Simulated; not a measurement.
## Run report: CH6CuNO, geometry relaxation

The run: geometry relaxation of CH6CuNO (Cu(NH3)(OMe)). Method and program: RKS PBE-D4/def2-SVP.

The geometry: GFN2-xTB start.

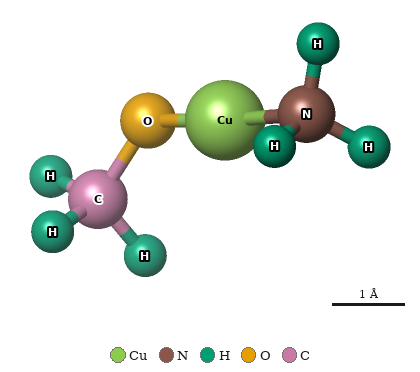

*The structure as given in the input (ball-and-stick view, seen at a tilt). Sticks mark near contacts.*

Bond lengths as drawn: Cu–N 1.86 Å, Cu–O 1.74 Å, C–H 1.10 Å, C–O 1.38 Å and H–N 1.02 Å.

## Input file
```yaml
crystal:
  periodic: [false, false, false]
  atoms:
    - {symbol: Cu, position_ang: [-0.038880, -0.517590, 0.408460]}
    - {symbol: N, position_ang: [0.044570, -0.641800, 2.262050]}
    - {symbol: H, position_ang: [-0.837280, -0.333240, 2.662060]}
    - {symbol: H, position_ang: [0.807410, -0.059300, 2.595820]}
    - {symbol: H, position_ang: [0.216560, -1.615820, 2.497170]}
    - {symbol: O, position_ang: [-0.092840, -0.476250, -1.326440]}
    - {symbol: C, position_ang: [-0.036160, 0.669200, -2.097640]}
    - {symbol: H, position_ang: [-0.917160, 1.316530, -1.952600]}
    - {symbol: H, position_ang: [-0.005630, 0.378730, -3.156980]}
    - {symbol: H, position_ang: [0.859410, 1.279550, -1.891890]}
basis:
  gaussian: {orbitals: def2-SVP}
hamiltonian: {xc: pbe, dispersion: d4}
scf: {omitted_lower_state_checks: [starts]}
output: {orbitals: {seedname: orbitals}}
relax: {f_tol: 0.02, max_steps: 100}
```

Launch command:
```bash
dft run in.yaml --threads 2 --pin off --events-out ev --progress --plain --max-ram 32768MiB --backend cpu
```

## Output
```
Functional definition: PBE
  name "PBE"
  cite "Perdew, Burke & Ernzerhof, Phys. Rev. Lett. 77, 3865 (1996) doi:10.1103/PhysRevLett.77.3865"
  parent pbe
  parameter kappa = 0.804
  parameter beta = 0.06672455060314922
  exchange = pbe_x(kappa = kappa, mu = beta*pi^2/3)
  correlation = pbe_c(beta = beta)
these checks for a lower state are left out or cut short: starts
1205 factors; their error is unknown
mean field evaluation 1: about -49276.2148 eV, gradient 8.4e1 eV
mean field evaluation 2: about -49099.1805 eV, gradient 3.0e2 eV
mean field evaluation 4: about -49288.9362 eV, gradient 3.9e1 eV
mean field evaluation 8: about -49290.9233 eV, gradient 3.8e-1 eV
mean field evaluation 16: about -49290.8705 eV, gradient 1.0e-4 eV
mean field -49290.87046598 eV, -1811.4060790729 hartree, gradient 2.0e-5 eV, S^2 0.000000; 0 other end points of the search recorded, 0 dependent functions left out
the calculation of the forces begins
reference -49290.87052475 eV, -1811.4060812326 hartree; 28, 28 occupied and 75, 75 virtual orbitals, 1205 factors
relax step   1: F+E_penalty+E_count = -49291.01641675 eV  Δ(F+E_penalty+E_count) = +0.000e0 eV  max|allowed force component| = 7.296e-1 eV/Å  Δτ_max = 0.0000 Å  (27 SCF iters, accepted)
these checks for a lower state are left out or cut short: starts, cluster_reference, orbital_swaps, neighbouring_geometries, increment
1205 factors; their error is unknown
mean field -49290.97408035 eV, -1811.4098868305 hartree, gradient 2.1e-5 eV, S^2 0.000000; 0 other end points of the search recorded, 0 dependent functions left out
the calculation of the forces begins
reference -49290.97413886 eV, -1811.4098889808 hartree; 28, 28 occupied and 75, 75 virtual orbitals, 1205 factors
relax step   2: F+E_penalty+E_count = -49291.11863930 eV  Δ(F+E_penalty+E_count) = -1.022e-1 eV  max|allowed force component| = 6.475e-1 eV/Å  Δτ_max = 0.0628 Å  (31 SCF iters, accepted)
these checks for a lower state are left out or cut short: starts, cluster_reference, orbital_swaps, neighbouring_geometries, increment
1205 factors; their error is unknown
mean field evaluation 32: about -49291.0127 eV, gradient 2.3e-5 eV
mean field -49291.01269599 eV, -1811.4113059292 hartree, gradient 2.3e-5 eV, S^2 0.000000; 0 other end points of the search recorded, 0 dependent functions left out
the calculation of the forces begins
reference -49291.01275432 eV, -1811.4113080729 hartree; 28, 28 occupied and 75, 75 virtual orbitals, 1205 factors
relax step   3: F+E_penalty+E_count = -49291.15586212 eV  Δ(F+E_penalty+E_count) = -3.722e-2 eV  max|allowed force component| = 1.425e-1 eV/Å  Δτ_max = 0.0786 Å  (30 SCF iters, accepted)
these checks for a lower state are left out or cut short: starts, cluster_reference, orbital_swaps, neighbouring_geometries, increment
1205 factors; their error is unknown
mean field -49291.01352412 eV, -1811.4113363624 hartree, gradient 2.3e-5 eV, S^2 0.000000; 0 other end points of the search recorded, 0 dependent functions left out
the calculation of the forces begins
reference -49291.01358249 eV, -1811.4113385075 hartree; 28, 28 occupied and 75, 75 virtual orbitals, 1205 factors
relax step   4: F+E_penalty+E_count = -49291.15670431 eV  Δ(F+E_penalty+E_count) = -8.422e-4 eV  max|allowed force component| = 2.752e-2 eV/Å  Δτ_max = 0.0118 Å  (31 SCF iters, accepted)
these checks for a lower state are left out or cut short: starts, cluster_reference, orbital_swaps, neighbouring_geometries, increment
1205 factors; their error is unknown
mean field -49291.01374514 eV, -1811.4113444848 hartree, gradient 2.3e-5 eV, S^2 0.000000; 0 other end points of the search recorded, 0 dependent functions left out
the calculation of the forces begins
reference -49291.01380358 eV, -1811.4113466325 hartree; 28, 28 occupied and 75, 75 virtual orbitals, 1205 factors
relax step   5: F+E_penalty+E_count = -49291.15706016 eV  Δ(F+E_penalty+E_count) = -3.558e-4 eV  max|allowed force component| = 8.444e-3 eV/Å  Δτ_max = 0.0226 Å  (31 SCF iters, accepted)
```

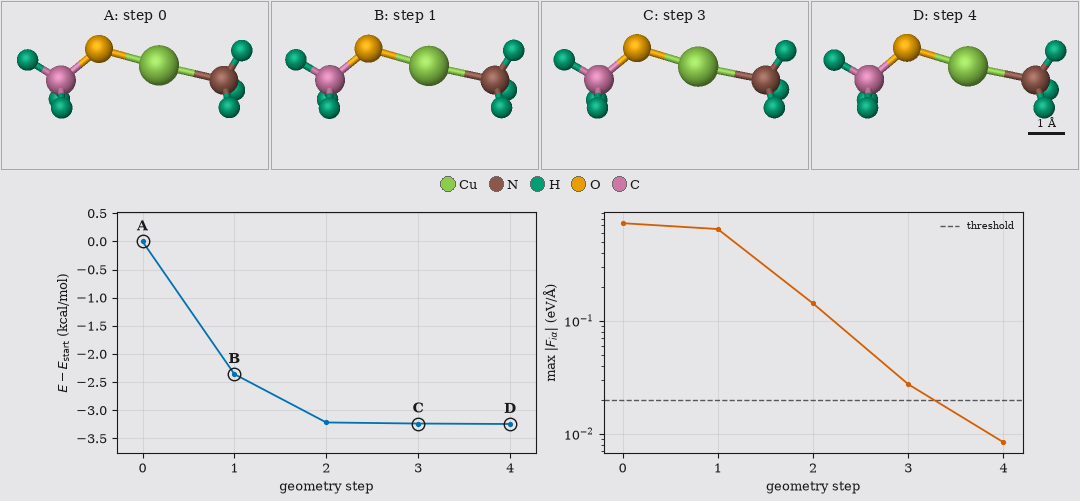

*Frames of the relaxation (ball-and-stick view, seen at a tilt) above the curves, on which the letters mark them (the first geometry is step 0 here and step 1 in the log).*

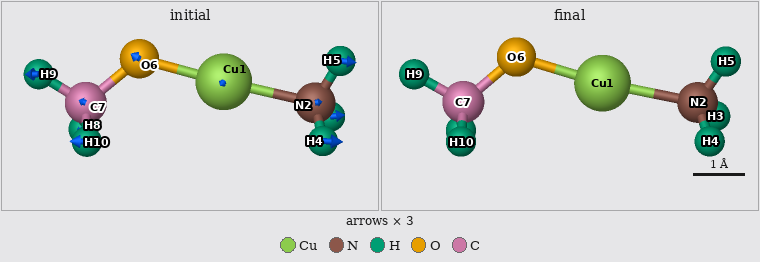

*Before (left) and after (right) the relaxation, at one scale (ball-and-stick view, seen at a tilt). The blue arrows give the displacements, magnified 3 times.*

The atom that moves furthest after the best rigid fit is H4 (0.14 Å). By element the largest moves are H 0.14 Å, O 0.08 Å, C 0.05 Å, N 0.05 Å, Cu 0.04 Å. Distances before and after: Cu1–N2 1.860 → 1.924 Å, Cu1–O6 1.736 → 1.786 Å, C7–H9 1.099 → 1.123 Å, C7–H10 1.103 → 1.127 Å. Among the angles that change: Cu1–N2–H5 107.6° → 112.1°, H3–N2–H4 110.4° → 106.5°, H3–N2–H5 110.3° → 106.5°. After 4 geometry steps the energy has fallen by 3.24 kcal/mol. The largest force component goes from 0.73 to 0.0084 eV/Å. (Atoms are counted from 1 in the order of the input.)

```
these checks for a lower state are left out or cut short: starts
1205 factors; their error is unknown
mean field -49291.01374514 eV, -1811.4113444848 hartree, gradient 2.7e-5 eV, S^2 0.000000; 0 other end points of the search recorded, 0 dependent functions left out
the calculation of the forces begins
reference -49291.01380358 eV, -1811.4113466325 hartree; 28, 28 occupied and 75, 75 virtual orbitals, 1205 factors
Total energy: -49291.15711860 eV, -1811.4166133624 hartree
Atom 0 at    -0.013716    -0.487765     0.391349 Å, force     0.000982    -0.003610    -0.008444 eV/Å
Atom 1 at     0.041318    -0.662187     2.306859 Å, force    -0.001172     0.001843    -0.002598 eV/Å
Atom 2 at    -0.840859    -0.371634     2.756658 Å, force    -0.001761     0.001192     0.001125 eV/Å
Atom 3 at     0.788533    -0.089695     2.729402 Å, force     0.000684     0.000895     0.001030 eV/Å
Atom 4 at     0.214960    -1.635688     2.603871 Å, force     0.000410    -0.000353     0.000588 eV/Å
Atom 5 at    -0.065593    -0.495952    -1.394094 Å, force     0.000607    -0.000198     0.004250 eV/Å
Atom 6 at    -0.037393     0.665345    -2.149320 Å, force     0.002133    -0.006186     0.002346 eV/Å
Atom 7 at    -0.914326     1.356204    -1.996218 Å, force    -0.001598     0.002688     0.003618 eV/Å
Atom 8 at    -0.049636     0.413242    -3.243161 Å, force    -0.001221     0.000995    -0.001032 eV/Å
Atom 9 at     0.876711     1.308140    -2.005336 Å, force     0.000935     0.002736    -0.000882 eV/Å
Dipole moment:     0.050121    -0.043570     1.602380 e Å
Checks for a lower state left out: starts
```

## Trajectory as extended XYZ (Å, eV, eV/Å), 5 frames, from step=1 to step=5
```
10
Properties=species:S:1:pos:R:3:forces:R:3 step=1 energy=-49291.01642
Cu   -0.0389   -0.5176    0.4085    0.0206   0.2307   0.0260
N     0.0446   -0.6418    2.2620   -0.0462  -0.0538  -0.3736
H    -0.8373   -0.3332    2.6621   -0.4162   0.1339   0.4683
H     0.8074   -0.0593    2.5958    0.3814   0.2644   0.4237
H     0.2166   -1.6158    2.4972    0.1054  -0.5200   0.4500
O    -0.0928   -0.4763   -1.3264   -0.0513  -0.5805  -0.7000
C    -0.0362    0.6692   -2.0976   -0.0407  -0.6227   0.6533
H    -0.9172    1.3165   -1.9526   -0.4462   0.5725  -0.1253
H    -0.0056    0.3787   -3.1570    0.0240   0.0456  -0.7296
H     0.8594    1.2795   -1.8919    0.4691   0.5299  -0.0927
10
Properties=species:S:1:pos:R:3:forces:R:3 step=2 energy=-49291.11864
Cu   -0.0317   -0.5039    0.4107    0.0136   0.1531   0.0746
N     0.0439   -0.6561    2.2895   -0.0109  -0.0442  -0.1678
H    -0.8402   -0.3512    2.7128   -0.0826   0.0166   0.2264
H     0.8072   -0.0756    2.6557    0.0804   0.0413   0.2169
H     0.2172   -1.6353    2.5474    0.0254  -0.1100   0.2370
O    -0.0895   -0.4802   -1.3422   -0.0187  -0.0529  -0.6475
C    -0.0381    0.6682   -2.1237   -0.0113  -0.3588   0.3644
H    -0.9208    1.3430   -1.9997   -0.1479   0.1865  -0.0339
H    -0.0132    0.3872   -3.2010    0.0024   0.0005  -0.2415
H     0.8651    1.3039   -1.9495    0.1497   0.1679  -0.0286
10
Properties=species:S:1:pos:R:3:forces:R:3 step=3 energy=-49291.15586
Cu   -0.0199   -0.4778    0.4022   -0.0045   0.0094   0.0225
N     0.0427   -0.6683    2.3141    0.0261   0.0290  -0.0080
H    -0.8376   -0.3775    2.7676    0.0152  -0.0084   0.0119
H     0.7949   -0.0963    2.7305   -0.0336  -0.0277   0.0074
H     0.2182   -1.6442    2.6022   -0.0047   0.0157   0.0110
O    -0.0818   -0.4803   -1.3785    0.0096   0.0750  -0.1425
C    -0.0387    0.6690   -2.1556   -0.0036  -0.0603   0.0627
H    -0.9186    1.3622   -2.0298    0.0084  -0.0118   0.0081
H    -0.0317    0.3974   -3.2453   -0.0024  -0.0018   0.0225
H     0.8724    1.3158   -2.0073   -0.0104  -0.0191   0.0045
10
Properties=species:S:1:pos:R:3:forces:R:3 step=4 energy=-49291.15670
Cu   -0.0187   -0.4807    0.3965   -0.0008   0.0003   0.0066
N     0.0427   -0.6657    2.3117    0.0006   0.0099  -0.0095
H    -0.8377   -0.3766    2.7661    0.0033  -0.0022  -0.0005
H     0.7918   -0.0944    2.7328   -0.0034  -0.0027   0.0019
H     0.2179   -1.6404    2.6042   -0.0017   0.0039  -0.0015
O    -0.0773   -0.4857   -1.3875    0.0045   0.0013  -0.0246
C    -0.0384    0.6678   -2.1545   -0.0032  -0.0162   0.0275
H    -0.9173    1.3602   -2.0183    0.0070  -0.0008  -0.0007
H    -0.0371    0.4037   -3.2457   -0.0034   0.0066   0.0036
H     0.8742    1.3117   -2.0055   -0.0029  -0.0001  -0.0028
10
Properties=species:S:1:pos:R:3:forces:R:3 step=5 energy=-49291.15706
Cu   -0.0137   -0.4878    0.3913    0.0010  -0.0036  -0.0084
N     0.0413   -0.6622    2.3069   -0.0012   0.0018  -0.0026
H    -0.8409   -0.3716    2.7567   -0.0018   0.0012   0.0011
H     0.7885   -0.0897    2.7294    0.0007   0.0009   0.0010
H     0.2150   -1.6357    2.6039    0.0004  -0.0004   0.0006
O    -0.0656   -0.4960   -1.3941    0.0006  -0.0002   0.0043
C    -0.0374    0.6653   -2.1493    0.0021  -0.0062   0.0023
H    -0.9143    1.3562   -1.9962   -0.0016   0.0027   0.0036
H    -0.0496    0.4132   -3.2432   -0.0012   0.0010  -0.0010
H     0.8767    1.3081   -2.0053    0.0009   0.0027  -0.0009
```

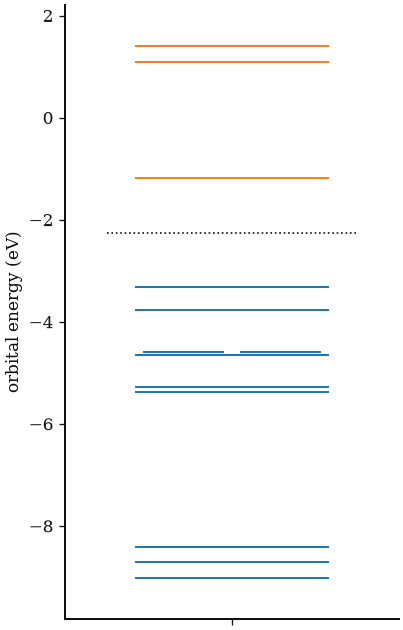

*Orbital energies near the frontier; the dotted line parts filled from empty levels, and levels within 0.02 eV of each other stand side by side.*

Highest filled −3.32 eV, lowest empty −1.18 eV, 2.14 eV apart.

## Key numbers

```tsv
quantity	value
outcome	converged
total energy	−49291.1571 eV
mean-field energy	−49291.0138 eV
dispersion energy	−0.1433 eV
SCF solution under orbital rotations	stable
HOMO	−3.32 eV
LUMO	−1.18 eV
largest force (length of the vector) at the end	0.009 eV/Å
dipole moment	7.70 D
hardware	2 CPU threads, shared host
wall time	10 s (CPU time 16 s)
peak memory	0.19 GiB
```

Hardware used: 2 threads of AMD EPYC 7R13. The machine was shared, and the program was a development build.
